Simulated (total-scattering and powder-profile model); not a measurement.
# Thermal motion in the pair distribution function of ScAu₂

ScAu₂, tetragonal, space group I4/mmm (No. 139); a = 3.544 Å and c = 8.777 Å (computed by DFT). G(r) was computed for X-rays from the same positions with three strengths of thermal motion, and cut at Q = 22 Å⁻¹.

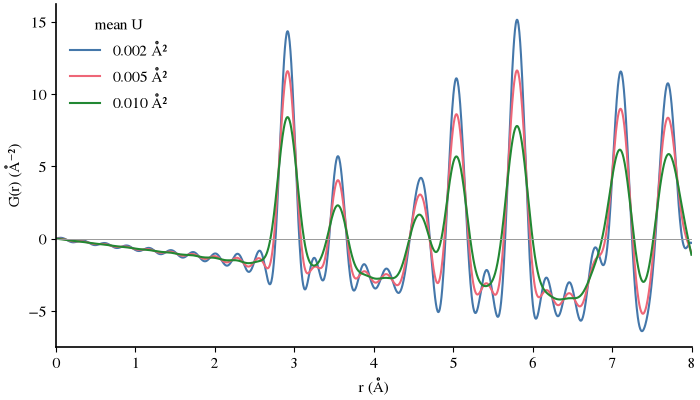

The highest peak shown, at 5.80 Å, sinks from 15.1 to 7.8 Å⁻² as the mean square displacement of the atoms (along one direction) goes from 0.002 to 0.010 Å². A pair's distance spreads by the displacements of both atoms, so its peak has the variance Uᵢ + Uⱼ; the number of pairs, and with it the area, stays. The model lets near neighbours move partly together, which keeps the first peaks sharper than the far ones. The structure is taken as given: this run doesn't tell whether it is the form that the compound takes at room conditions.
